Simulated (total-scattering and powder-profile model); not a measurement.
# G(r) of Sr₂ScFePO₃ with X-rays and with neutrons

Sr₂ScFePO₃ (space group P4/nmm, No. 129), with a = 4.082 Å and c = 16.069 Å (computed by DFT). Both functions were computed from this structure, cut at Q = 30 Å⁻¹.

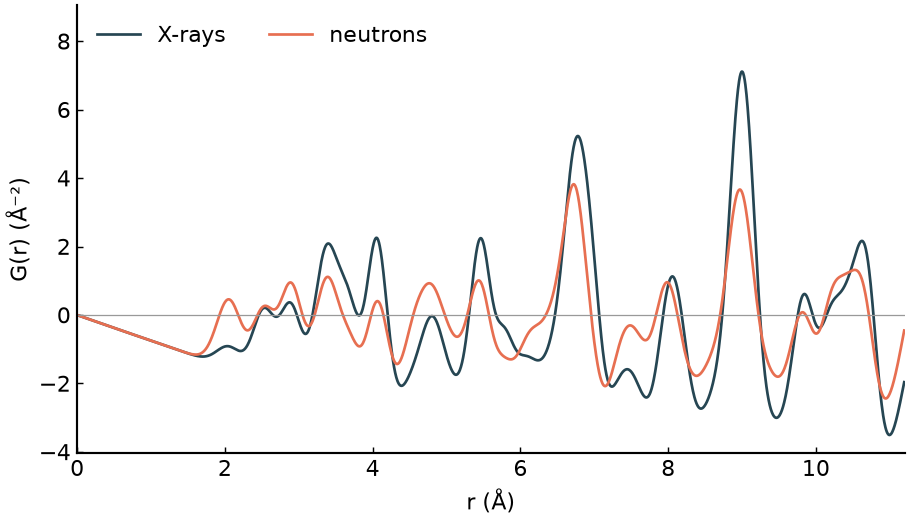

Every pair of atoms contributes at the same distance to both curves, but not with the same weight, since it counts by the product of what both atoms scatter. Sr–Sr pairs, nearest at 3.58 Å, have a weight of 3.52 with X-rays and 0.93 with neutrons (1 would be a pair of average scatterers). X-rays weigh atoms by their electrons (Sr 38, Fe 26, Sc 21, P 15 and O 8), neutrons by nuclear scattering lengths (Sr 7.0 fm, Fe 9.4 fm, Sc 12.3 fm, P 5.1 fm and O 5.8 fm).
